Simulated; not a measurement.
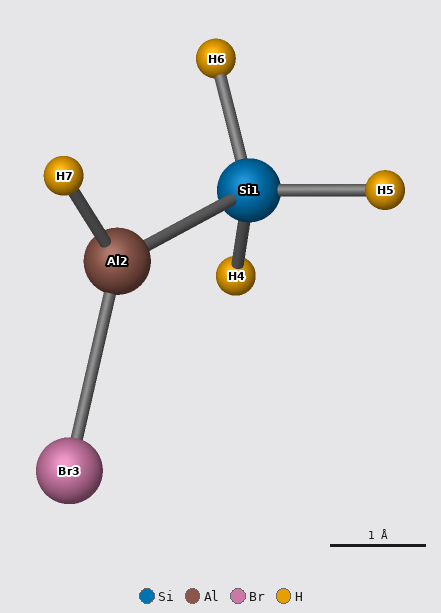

**Figure 1.** The input geometry (ball-and-stick view, seen at a tilt; atoms are numbered from 1 in the order of the input). Sticks mark near contacts.

Molecular dynamics of AlSiH4Br

- system: AlSiH4Br
- method: RKS revPBE/6-31G*

The geometry comes from this level: PBE0-D4/def2-TZVP. Figures and captions count atoms from 1; the log counts them from 0 in places.

Input:
```yaml
crystal:
  periodic: [false, false, false]
  atoms:
    - {symbol: Si, position_ang: [-0.907094, 0.501794, -0.366851]}
    - {symbol: Al, position_ang: [1.146736, -0.444681, 0.565246]}
    - {symbol: Br, position_ang: [1.679818, -2.560728, -0.038194]}
    - {symbol: H, position_ang: [-1.888733, -0.560033, -0.715711]}
    - {symbol: H, position_ang: [-0.582950, 1.261076, -1.608655]}
    - {symbol: H, position_ang: [-1.549266, 1.450930, 0.585248]}
    - {symbol: H, position_ang: [2.162690, 0.283541, 1.533217]}
basis:
  gaussian: {orbitals: "6-31G*"}
hamiltonian: {xc: {name: revPBE}}
md: {timestep: 1 fs, n_steps: 20, ensemble: nve, temperature: 1000, initial_velocities: maxwell_boltzmann, seed: 504}
```

Hardware: 2 threads of AMD EPYC, 23 GiB of memory available, shared host.

Run as:
```bash
dft run in.yaml --threads 2 --pin off --events-out ev --progress --plain --max-ram 4352MiB
```

What the program printed:
```
Functional definition: revPBE
  name "revPBE"
  cite "Zhang & Yang, Phys. Rev. Lett. 80, 890 (1998) doi:10.1103/PhysRevLett.80.890"
  cite "Perdew, Burke & Ernzerhof, Phys. Rev. Lett. 77, 3865 (1996) doi:10.1103/PhysRevLett.77.3865"
  parameter kappa = 1.245
  parameter beta = 0.06672455060314922
  exchange = pbe_x(kappa = kappa, mu = beta*pi^2/3)
  correlation = pbe_c(beta = beta)
944 factors; their error is unknown
mean field evaluation 1: about -84568.2278 eV, gradient 1.6e1 eV
mean field evaluation 2: about -84568.7085 eV, gradient 1.3e1 eV
mean field evaluation 4: about -84569.3323 eV, gradient 9.0e-1 eV
mean field evaluation 8: about -84569.2880 eV, gradient 1.2e-1 eV
mean field -84569.28805108 eV, -3107.8640127548 hartree, gradient 3.7e-5 eV, S^2 0.000000; 0 other end points of the search recorded, 0 dependent functions left out
the calculation of the forces begins
reference -84569.28810396 eV, -3107.8640146982 hartree; 33, 33 occupied and 48, 48 virtual orbitals, 944 factors
md step     0: t =     0.00 fs  T =  1000.0 K  F+E_penalty+E_count = -84569.28805108 eV  E_kin = 0.646300 eV  conserved = -84568.64175108 eV  (23 SCF iters)
these checks for a lower state are left out or cut short: starts, cluster_reference, orbital_swaps, neighbouring_geometries, increment
944 factors; their error is unknown
mean field evaluation 16: about -84569.3122 eV, gradient 1.3e0 eV
mean field -84569.27318210 eV, -3107.8634663299 hartree, gradient 1.5e-5 eV, S^2 0.000000; 0 other end points of the search recorded, 0 dependent functions left out
[... from here on the field's lines of each further geometry are left out, up to the last ...]
md step     1: t =     1.00 fs  T =   978.7 K  F+E_penalty+E_count = -84569.27318210 eV  E_kin = 0.632524 eV  conserved = -84568.64065845 eV  (25 SCF iters)
md step     2: t =     2.00 fs  T =   892.7 K  F+E_penalty+E_count = -84569.21567460 eV  E_kin = 0.576944 eV  conserved = -84568.63873036 eV  (26 SCF iters)
md step     3: t =     3.00 fs  T =   783.8 K  F+E_penalty+E_count = -84569.14374234 eV  E_kin = 0.506591 eV  conserved = -84568.63715178 eV  (27 SCF iters)
md step     4: t =     4.00 fs  T =   689.7 K  F+E_penalty+E_count = -84569.08208974 eV  E_kin = 0.445756 eV  conserved = -84568.63633397 eV  (26 SCF iters)
md step     5: t =     5.00 fs  T =   631.4 K  F+E_penalty+E_count = -84569.04429706 eV  E_kin = 0.408092 eV  conserved = -84568.63620500 eV  (26 SCF iters)
md step     6: t =     6.00 fs  T =   613.2 K  F+E_penalty+E_count = -84569.03290831 eV  E_kin = 0.396279 eV  conserved = -84568.63662910 eV  (26 SCF iters)
md step     7: t =     7.00 fs  T =   624.5 K  F+E_penalty+E_count = -84569.04124235 eV  E_kin = 0.403644 eV  conserved = -84568.63759809 eV  (26 SCF iters)
md step     8: t =     8.00 fs  T =   642.2 K  F+E_penalty+E_count = -84569.05410039 eV  E_kin = 0.415056 eV  conserved = -84568.63904405 eV  (26 SCF iters)
md step     9: t =     9.00 fs  T =   633.8 K  F+E_penalty+E_count = -84569.05003417 eV  E_kin = 0.409640 eV  conserved = -84568.64039441 eV  (26 SCF iters)
md step    10: t =    10.00 fs  T =   573.9 K  F+E_penalty+E_count = -84569.01126749 eV  E_kin = 0.370916 eV  conserved = -84568.64035156 eV  (26 SCF iters)
md step    11: t =    11.00 fs  T =   471.7 K  F+E_penalty+E_count = -84568.94278701 eV  E_kin = 0.304829 eV  conserved = -84568.63795762 eV  (26 SCF iters)
md step    12: t =    12.00 fs  T =   384.0 K  F+E_penalty+E_count = -84568.88312416 eV  E_kin = 0.248173 eV  conserved = -84568.63495097 eV  (26 SCF iters)
md step    13: t =    13.00 fs  T =   373.3 K  F+E_penalty+E_count = -84568.87629940 eV  E_kin = 0.241273 eV  conserved = -84568.63502616 eV  (25 SCF iters)
md step    14: t =    14.00 fs  T =   437.2 K  F+E_penalty+E_count = -84568.92085704 eV  E_kin = 0.282548 eV  conserved = -84568.63830892 eV  (26 SCF iters)
md step    15: t =    15.00 fs  T =   506.9 K  F+E_penalty+E_count = -84568.96854477 eV  E_kin = 0.327584 eV  conserved = -84568.64096083 eV  (24 SCF iters)
md step    16: t =    16.00 fs  T =   520.5 K  F+E_penalty+E_count = -84568.97728429 eV  E_kin = 0.336415 eV  conserved = -84568.64086927 eV  (25 SCF iters)
md step    17: t =    17.00 fs  T =   472.1 K  F+E_penalty+E_count = -84568.94414518 eV  E_kin = 0.305092 eV  conserved = -84568.63905293 eV  (24 SCF iters)
md step    18: t =    18.00 fs  T =   396.8 K  F+E_penalty+E_count = -84568.89370788 eV  E_kin = 0.256476 eV  conserved = -84568.63723209 eV  (26 SCF iters)
md step    19: t =    19.00 fs  T =   335.3 K  F+E_penalty+E_count = -84568.85299458 eV  E_kin = 0.216734 eV  conserved = -84568.63626071 eV  (26 SCF iters)
the calculation of the forces begins
reference -84568.83744231 eV, -3107.8474531879 hartree; 33, 33 occupied and 48, 48 virtual orbitals, 944 factors
944 factors; their error is unknown
mean field -84568.83738948 eV, -3107.8474512465 hartree, gradient 1.7e-5 eV, S^2 0.000000; 1 other end points of the search recorded, 0 dependent functions left out
the calculation of the forces begins
reference -84568.83744231 eV, -3107.8474531879 hartree; 33, 33 occupied and 48, 48 virtual orbitals, 944 factors
md step    20: t =    20.00 fs  T =   311.4 K  F+E_penalty+E_count = -84568.83738948 eV  E_kin = 0.201277 eV  conserved = -84568.63611229 eV  (24 SCF iters)
```

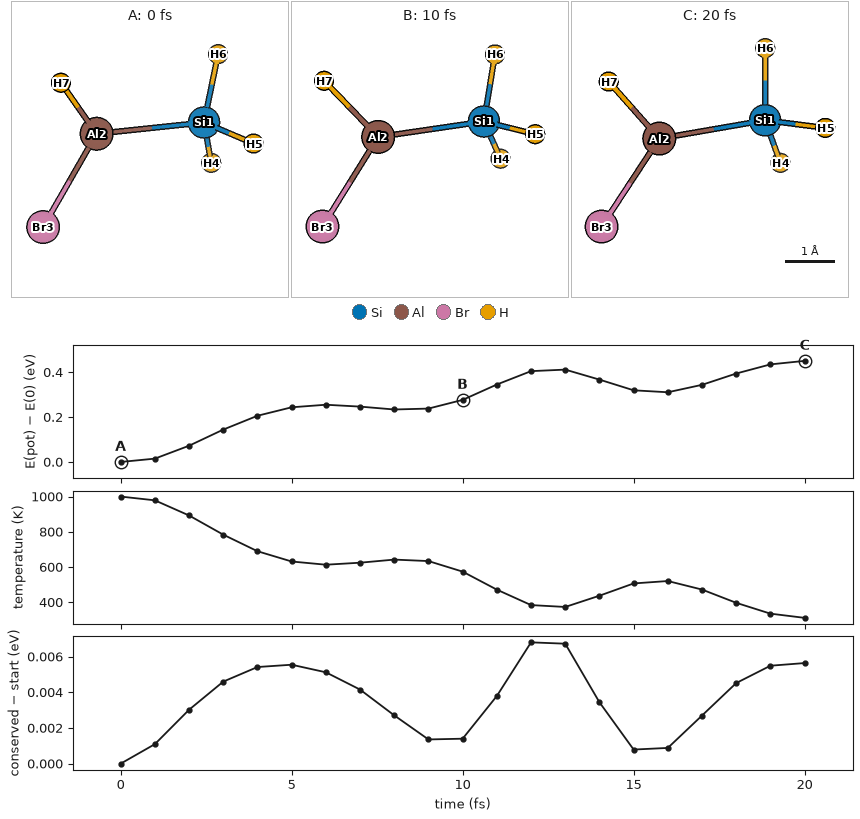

**Figure 2.** Frames of the molecular dynamics (ball-and-stick, seen at a tilt) above the curves, on which the letters mark them. The trajectory kept here has 21 frames over 20 fs. The temperature starts at 1000 K, ranges from 311 to 1000 K and averages 435 K over the second half. The potential energy ends 0.451 eV above its first value. The conserved quantity stays within 0.0068 eV. After an unweighted best fit of the last frame on the first, the root-mean-square displacement is 0.26 Å.

```
Total energy: -84568.83744231 eV, -3107.8474531879 hartree
Atom 0 at    -0.924017     0.550317    -0.337405 Å, force     0.131332     2.163414    -0.996771 eV/Å
Atom 1 at     1.124762    -0.479744     0.436752 Å, force    -0.533105     0.334894     0.814226 eV/Å
Atom 2 at     1.701420    -2.565087    -0.013191 Å, force     0.417451    -1.175703    -0.651678 eV/Å
Atom 3 at    -1.948493    -0.417805    -0.790586 Å, force    -0.294738    -0.266225    -0.025766 eV/Å
Atom 4 at    -0.737377     1.623803    -1.566678 Å, force    -0.189278    -1.095330     1.255238 eV/Å
Atom 5 at    -1.435195     1.389107     0.868898 Å, force     0.132306    -0.464311    -0.587976 eV/Å
Atom 6 at     1.610141    -0.227439     1.919467 Å, force     0.336032     0.503259     0.192727 eV/Å
Dipole moment:     0.019517     0.259260    -0.101572 e Å
```

Trajectory as extended XYZ (Å, eV, eV/Å), 14 of the 21 frames kept, from step=0 to step=20:
```
7
Properties=species:S:1:pos:R:3:forces:R:3 step=0 time_fs=0.0 energy=-84569.28805 temperature=1000.0
Si   -0.9071    0.5018   -0.3669    0.1324  -0.0548   0.0802
Al    1.1467   -0.4447    0.5652   -0.1531   0.1866  -0.0070
Br    1.6798   -2.5607   -0.0382    0.1339  -0.4133  -0.1021
H    -1.8887   -0.5600   -0.7157   -0.2004  -0.1721  -0.0751
H    -0.5829    1.2611   -1.6087    0.0298   0.1449  -0.2346
H    -1.5493    1.4509    0.5852   -0.1381   0.1835   0.1574
H     2.1627    0.2835    1.5332    0.1955   0.1252   0.1812
7
Properties=species:S:1:pos:R:3:forces:R:3 step=2 time_fs=2.0 energy=-84569.21567 temperature=892.7
Si   -0.9057    0.5016   -0.3612    0.2657   1.3922  -0.6039
Al    1.1439   -0.4505    0.5458    0.0210   0.2911   0.3747
Br    1.6814   -2.5593   -0.0348    0.1547  -0.5538  -0.2083
H    -1.9164   -0.5047   -0.6965   -0.4094  -0.5261  -0.2523
H    -0.5757    1.3415   -1.6670   -0.2697  -0.5938   0.9041
H    -1.5869    1.4481    0.6204    0.2178  -0.1134  -0.1830
H     2.1277    0.1959    1.6294    0.0199   0.1039  -0.0313
7
Properties=species:S:1:pos:R:3:forces:R:3 step=3 time_fs=3.0 energy=-84569.14374 temperature=783.8
Si   -0.9048    0.5021   -0.3587    0.1561   1.7715  -0.7661
Al    1.1425   -0.4532    0.5362    0.1349   0.3510   0.6131
Br    1.6823   -2.5587   -0.0331    0.1670  -0.6218  -0.2604
H    -1.9358   -0.4840   -0.6901   -0.3854  -0.5621  -0.2877
H    -0.5753    1.3746   -1.6855   -0.3406  -0.8034   1.1953
H    -1.6035    1.4457    0.6361    0.3639  -0.2160  -0.3068
H     2.1109    0.1536    1.6776   -0.0959   0.0809  -0.1873
7
Properties=species:S:1:pos:R:3:forces:R:3 step=5 time_fs=5.0 energy=-84569.04430 temperature=631.4
Si   -0.9031    0.5051   -0.3545   -0.3405   1.8523  -0.9388
Al    1.1398   -0.4583    0.5178    0.3163   0.4305   1.0808
Br    1.6840   -2.5576   -0.0298    0.1968  -0.7530  -0.3597
H    -1.9844   -0.4580   -0.6856   -0.0483  -0.3633  -0.2441
H    -0.5847    1.4168   -1.6867   -0.3689  -0.9533   1.3542
H    -1.6250    1.4342    0.6580    0.5317  -0.2799  -0.3948
H     2.0737    0.0713    1.7671   -0.2872   0.0667  -0.4976
7
Properties=species:S:1:pos:R:3:forces:R:3 step=6 time_fs=6.0 energy=-84569.03291 temperature=613.2
Si   -0.9023    0.5075   -0.3528   -0.6353   1.6355  -0.9622
Al    1.1387   -0.4606    0.5091    0.3602   0.4434   1.2745
Br    1.6849   -2.5573   -0.0282    0.2144  -0.8162  -0.4061
H    -2.0103   -0.4508   -0.6870    0.1944  -0.2015  -0.1886
H    -0.5947    1.4244   -1.6680   -0.3376  -0.9044   1.2517
H    -1.6285    1.4245    0.6634    0.5448  -0.2405  -0.3520
H     2.0514    0.0311    1.8055   -0.3409   0.0837  -0.6172
7
Properties=species:S:1:pos:R:3:forces:R:3 step=8 time_fs=8.0 energy=-84569.05410 temperature=642.2
Si   -0.9015    0.5139   -0.3505   -1.1037   0.8183  -0.7505
Al    1.1367   -0.4648    0.4932    0.3371   0.4247   1.5273
Br    1.6868   -2.5568   -0.0252    0.2536  -0.9376  -0.4914
H    -2.0545   -0.4409   -0.6947    0.6119   0.0667  -0.0756
H    -0.6238    1.4149   -1.5968   -0.1801  -0.4970   0.6220
H    -1.6201    1.3989    0.6650    0.4299  -0.0372  -0.0982
H     1.9967   -0.0466    1.8636   -0.3486   0.1621  -0.7336
7
Properties=species:S:1:pos:R:3:forces:R:3 step=9 time_fs=9.0 energy=-84569.05003 temperature=633.8
Si   -0.9017    0.5176   -0.3497   -1.2417   0.2256  -0.4366
Al    1.1359   -0.4667    0.4861    0.2732   0.4001   1.5748
Br    1.6878   -2.5568   -0.0238    0.2744  -0.9948  -0.5300
H    -2.0687   -0.4355   -0.6999    0.7331   0.1370  -0.0338
H    -0.6414    1.4018   -1.5504   -0.0481  -0.0942   0.0487
H    -1.6093    1.3850    0.6637    0.3144   0.1085   0.0971
H     1.9643   -0.0833    1.8824   -0.3054   0.2179  -0.7202
7
Properties=species:S:1:pos:R:3:forces:R:3 step=11 time_fs=11.0 energy=-84568.94279 temperature=471.7
Si   -0.9033    0.5251   -0.3485   -1.3068  -1.0964   0.5381
Al    1.1346   -0.4700    0.4735    0.0625   0.3367   1.4965
Br    1.6899   -2.5570   -0.0212    0.3155  -1.0980  -0.5981
H    -2.0755   -0.4206   -0.7110    0.7512   0.1288   0.0037
H    -0.6764    1.3779   -1.4631    0.2645   0.9930  -1.4052
H    -1.5801    1.3618    0.6658    0.0543   0.3884   0.5048
H     1.8915   -0.1499    1.8998   -0.1412   0.3475  -0.5398
7
Properties=species:S:1:pos:R:3:forces:R:3 step=12 time_fs=12.0 energy=-84568.88312 temperature=384.0
Si   -0.9048    0.5283   -0.3477   -1.2042  -1.4816   0.8935
Al    1.1340   -0.4714    0.4680   -0.0714   0.3035   1.3721
Br    1.6910   -2.5573   -0.0200    0.3346  -1.1413  -0.6267
H    -2.0680   -0.4112   -0.7165    0.6464   0.0531  -0.0039
H    -0.6909    1.3775   -1.4361    0.3620   1.3880  -1.8932
H    -1.5641    1.3551    0.6732   -0.0369   0.4633   0.6348
H     1.8526   -0.1786    1.9001   -0.0304   0.4150  -0.3767
7
Properties=species:S:1:pos:R:3:forces:R:3 step=14 time_fs=14.0 energy=-84568.92086 temperature=437.2
Si   -0.9089    0.5333   -0.3452   -0.6893  -0.8304   0.5640
Al    1.1327   -0.4740    0.4584   -0.3492   0.2479   1.0034
Br    1.6933   -2.5584   -0.0178    0.3678  -1.2052  -0.6701
H    -2.0362   -0.3919   -0.7280    0.2432  -0.2129  -0.0726
H    -0.7094    1.4170   -1.4367    0.2746   1.0879  -1.4418
H    -1.5335    1.3551    0.7065   -0.0541   0.3764   0.5749
H     1.7750   -0.2233    1.8920    0.2070   0.5363   0.0422
7
Properties=species:S:1:pos:R:3:forces:R:3 step=15 time_fs=15.0 energy=-84568.96854 temperature=506.9
Si   -0.9114    0.5353   -0.3436   -0.3608   0.0236   0.0875
Al    1.1318   -0.4752    0.4542   -0.4673   0.2312   0.8080
Br    1.6946   -2.5591   -0.0168    0.3814  -1.2237  -0.6834
H    -2.0156   -0.3847   -0.7345   -0.0118  -0.3720  -0.1253
H    -0.7143    1.4540   -1.4599    0.1450   0.5329  -0.7261
H    -1.5190    1.3609    0.7318    0.0042   0.2273   0.3898
H     1.7386   -0.2383    1.8875    0.3093   0.5808   0.2494
7
Properties=species:S:1:pos:R:3:forces:R:3 step=17 time_fs=17.0 energy=-84568.94415 temperature=472.1
Si   -0.9166    0.5396   -0.3405    0.1376   1.6013  -0.6105
Al    1.1296   -0.4773    0.4466   -0.6016   0.2334   0.5657
Br    1.6972   -2.5611   -0.0151    0.4023  -1.2316  -0.6905
H    -1.9772   -0.3821   -0.7517   -0.4189  -0.5870  -0.2009
H    -0.7211    1.5379   -1.5203   -0.0739  -0.4941   0.5460
H    -1.4894    1.3773    0.7913    0.1335  -0.1365  -0.1017
H     1.6755   -0.2512    1.8872    0.4210   0.6146   0.4920
7
Properties=species:S:1:pos:R:3:forces:R:3 step=18 time_fs=18.0 energy=-84568.89371 temperature=396.8
Si   -0.9191    0.5424   -0.3392    0.2327   2.0470  -0.7832
Al    1.1282   -0.4782    0.4431   -0.6083   0.2551   0.5700
Br    1.6985   -2.5623   -0.0144    0.4095  -1.2213  -0.6839
H    -1.9632   -0.3889   -0.7631   -0.4826  -0.5730  -0.1874
H    -0.7251    1.5750   -1.5454   -0.1371  -0.8149   0.9302
H    -1.4729    1.3844    0.8208    0.1654  -0.2912  -0.3228
H     1.6498   -0.2489    1.8938    0.4203   0.5984   0.4772
7
Properties=species:S:1:pos:R:3:forces:R:3 step=20 time_fs=20.0 energy=-84568.83739 temperature=311.4
Si   -0.9240    0.5503   -0.3374    0.1313   2.1634  -0.9968
Al    1.1248   -0.4797    0.4368   -0.5331   0.3349   0.8142
Br    1.7014   -2.5651   -0.0132    0.4175  -1.1757  -0.6517
H    -1.9485   -0.4178   -0.7906   -0.2947  -0.2662  -0.0258
H    -0.7374    1.6238   -1.5667   -0.1893  -1.0953   1.2552
H    -1.4352    1.3891    0.8689    0.1323  -0.4643  -0.5880
H     1.6101   -0.2274    1.9195    0.3360   0.5033   0.1927
```

Results in brief:

```tsv
quantity	value
outcome	finished
mean temperature over the second half	435 K
trajectory	20 steps, 20 fs
ensemble	nve
temperature in the input	1000 K
time step	1 fs
potential energy (last step)	−84568.8374 eV
SCF solution under orbital rotations (last step)	stable
largest force (length of the vector) (last step)	2.386 eV/Å
dipole moment (last step)	1.34 D
wall time	25 s (CPU time 48 s)
peak memory	0.13 GiB
```

Notes:

So short a trajectory is not equilibrated.
